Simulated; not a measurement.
# Run report: C₄H₁₂O₂Si, single-point calculation

System: C₄H₁₂O₂Si.
Method: RKS wB97M-V/STO-3G.

The geometry comes from this level: B3LYP-D4/def2-SVP. Figures and captions count atoms from 1; the log counts them from 0 in places.

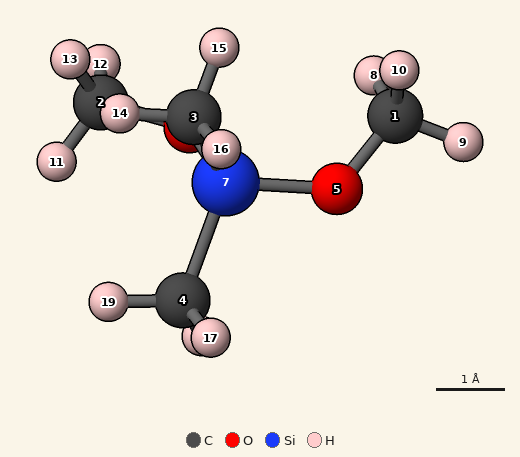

**Figure 1.** The structure (ball-and-stick view, seen at a tilt; atoms are numbered from 1 in the order of the input).

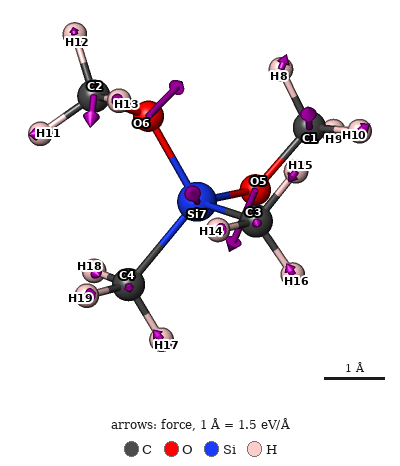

**Figure 2.** Forces on the atoms as pink arrows (ball-and-stick view, seen at a tilt; atoms are numbered from 1 in the order of the input). The largest act on O5 (2.11 eV/Å); O6 (2.10 eV/Å); Si7 (1.39 eV/Å); C2 (1.02 eV/Å), among others. The geometry is not a stationary point of this energy.

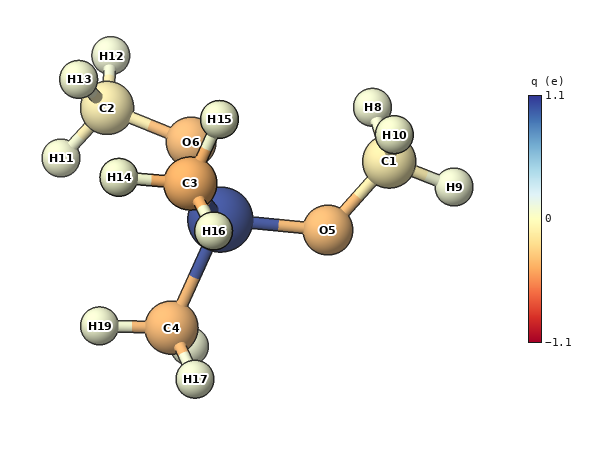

**Figure 3.** Mulliken charges, as the colour of each atom (ball-and-stick view, seen at a tilt; atoms are numbered from 1 in the order of the input; Mulliken charges depend strongly on the basis). By element: C −0.40 to −0.11, O −0.39 to −0.38, Si +1.01 and H +0.06 to +0.08 e.

The input that produced these results follows, with the program's output.

**Input**
```yaml
crystal:
  periodic: [false, false, false]
  atoms:
    - {symbol: C, position_ang: [0.927819, 0.289551, 2.511688]}
    - {symbol: C, position_ang: [1.430821, -0.184747, -1.992538]}
    - {symbol: C, position_ang: [-1.049907, 1.492459, -0.195354]}
    - {symbol: C, position_ang: [-1.478035, -1.582480, -0.382783]}
    - {symbol: O, position_ang: [-0.018896, -0.426187, 1.753019]}
    - {symbol: O, position_ang: [1.159971, -0.334284, -0.624335]}
    - {symbol: Si, position_ang: [-0.326308, -0.208251, 0.135209]}
    - {symbol: H, position_ang: [1.928256, 0.265665, 2.044022]}
    - {symbol: H, position_ang: [1.000447, -0.168226, 3.511226]}
    - {symbol: H, position_ang: [0.635437, 1.348940, 2.644652]}
    - {symbol: H, position_ang: [0.928755, -0.958536, -2.605345]}
    - {symbol: H, position_ang: [2.516363, -0.281071, -2.157454]}
    - {symbol: H, position_ang: [1.118938, 0.805122, -2.379189]}
    - {symbol: H, position_ang: [-1.270759, 1.638938, -1.265919]}
    - {symbol: H, position_ang: [-0.351433, 2.288149, 0.111539]}
    - {symbol: H, position_ang: [-1.991223, 1.633071, 0.360578]}
    - {symbol: H, position_ang: [-2.425090, -1.534944, 0.178575]}
    - {symbol: H, position_ang: [-1.015930, -2.563741, -0.190840]}
    - {symbol: H, position_ang: [-1.719235, -1.519428, -1.456740]}
basis:
  gaussian: {orbitals: STO-3G}
hamiltonian: {xc: {name: wB97M-V}}
scf: {lower_state_search: off}
output: {forces: true}
```

Command:
```bash
dft run in.yaml --threads 4 --pin off --events-out ev --progress --plain --max-ram 4787MiB
```

**What the program printed**
```
Functional definition: wB97M-V
  name "wB97M-V"
  cite "Mardirossian & Head-Gordon, J. Chem. Phys. 144, 214110 (2016) doi:10.1063/1.4952647"
  cite "Becke, J. Chem. Phys. 107, 8554 (1997) doi:10.1063/1.475007"
  cite "Vydrov & Van Voorhis, J. Chem. Phys. 133, 244103 (2010) doi:10.1063/1.3521275"
  # Of w^i u^j: cxij and so on, Table III.
  parameter omega = 0.3/bohr
  parameter cx = 0.15
  parameter cx01 = 1.007
  parameter cx10 = 0.259
  parameter css00 = 0.443
  parameter css04 = -1.437
  parameter css10 = -4.535
  parameter css20 = -3.390
  parameter css43 = 4.278
  parameter cos00 = 1.000
  parameter cos10 = 1.358
  parameter cos20 = 2.924
  parameter cos21 = -8.812
  parameter cos60 = -1.390
  parameter cos61 = 9.142
  parameter b = 6.0
  parameter c = 0.01
  gx(w, u) = 1 - cx + cx01*u + cx10*w
  gss(w, u) = css00 + css04*u^4 + css10*w + css20*w^2 + css43*w^4*u^3
  gos(w, u) = cos00 + cos10*w + (cos20 + cos21*u)*w^2 + (cos60 + cos61*u)*w^6
  exchange = spin_sum(e_x_unif_sr(omega)*gx(b97_w, b97_u_x)) + cx*exact_x_sr(omega) + exact_x_lr(omega)
  correlation = spin_sum(e_c_pw_mod_same_spin*gss(b97_w, b97_u_same))
      + integral(e_c_pw_mod_opposite_spin*gos(b97_w_opposite, b97_u_opposite)) + vv10(b, c)
these checks for a lower state are left out or cut short: stability, starts, cluster_reference, orbital_swaps, neighbouring_geometries, increment
694 factors; integrals over basis functions are off by at most 3.6e-5 eV
278 factors; integrals over basis functions are off by at most 2.1e-6 eV
mean field evaluation 1: about -16114.4754 eV, gradient 3.0e1 eV
mean field evaluation 2: about -16116.4620 eV, gradient 1.9e1 eV
mean field evaluation 4: about -16117.4021 eV, gradient 5.9e-1 eV
mean field evaluation 8: about -16117.2940 eV, gradient 9.9e-3 eV
mean field evaluation 16: about -16117.2940 eV, gradient 1.8e-6 eV
mean field -16117.29397548 eV, -592.2996289048 hartree, gradient 1.8e-6 eV, S^2 0.000000; 0 other end points of the search recorded, 0 dependent functions left out
the calculation of the forces begins
reference -16117.29401426 eV, -592.2996303298 hartree; 33, 33 occupied and 18, 18 virtual orbitals, 694 factors
Total energy: -16117.29401426 eV, -592.2996303298 hartree
Atom 0 at     0.927819     0.289551     2.511688 Å, force     0.375830     0.688284    -0.633722 eV/Å
Atom 1 at     1.430821    -0.184747    -1.992538 Å, force    -0.888114     0.189499    -0.463237 eV/Å
Atom 2 at    -1.049907     1.492459    -0.195354 Å, force    -0.187160     0.119729    -0.081316 eV/Å
Atom 3 at    -1.478035    -1.582480    -0.382783 Å, force    -0.189225    -0.094086     0.113553 eV/Å
Atom 4 at    -0.018896    -0.426187     1.753019 Å, force    -1.242760    -1.660944     0.410835 eV/Å
Atom 5 at     1.159971    -0.334284    -0.624335 Å, force     1.058081    -0.416833     1.769102 eV/Å
Atom 6 at    -0.326308    -0.208251     0.135209 Å, force     0.055050     0.904583    -1.051597 eV/Å
Atom 7 at     1.928256     0.265665     2.044022 Å, force     0.374430     0.152225     0.125549 eV/Å
Atom 8 at     1.000447    -0.168226     3.511226 Å, force     0.017086    -0.095177     0.168219 eV/Å
Atom 9 at     0.635437     1.348940     2.644652 Å, force     0.141547     0.270980     0.145616 eV/Å
Atom 10 at     0.928755    -0.958536    -2.605345 Å, force    -0.019359    -0.073185    -0.352111 eV/Å
Atom 11 at     2.516363    -0.281071    -2.157454 Å, force     0.206372    -0.020735    -0.010758 eV/Å
Atom 12 at     1.118938     0.805122    -2.379189 Å, force     0.010313     0.156236    -0.313139 eV/Å
Atom 13 at    -1.270759     1.638938    -1.265919 Å, force     0.063808    -0.055958     0.359655 eV/Å
Atom 14 at    -0.351433     2.288149     0.111539 Å, force    -0.247010    -0.241515    -0.087585 eV/Å
Atom 15 at    -1.991223     1.633071     0.360578 Å, force     0.297400     0.007482    -0.179342 eV/Å
Atom 16 at    -2.425090    -1.534944     0.178575 Å, force     0.279320    -0.066730    -0.191279 eV/Å
Atom 17 at    -1.015930    -2.563741    -0.190840 Å, force    -0.200508     0.259030    -0.086132 eV/Å
Atom 18 at    -1.719235    -1.519428    -1.456740 Å, force     0.094900    -0.022885     0.357687 eV/Å
Dipole moment:    -0.089359     0.145002    -0.178025 e Å
Checks for a lower state left out: stability, starts, cluster_reference, orbital_swaps, neighbouring_geometries, increment
```

**Results in brief**

- outcome: converged
- total energy: −16117.2940 eV
- largest force (length of the vector): 2.115 eV/Å
- dipole moment: 1.18 D
- hardware: 4 threads of Arm Neoverse V2, 23 GiB of memory available, shared host
- wall time: 4.2 s (CPU time 16 s)
- peak memory: 0.17 GiB
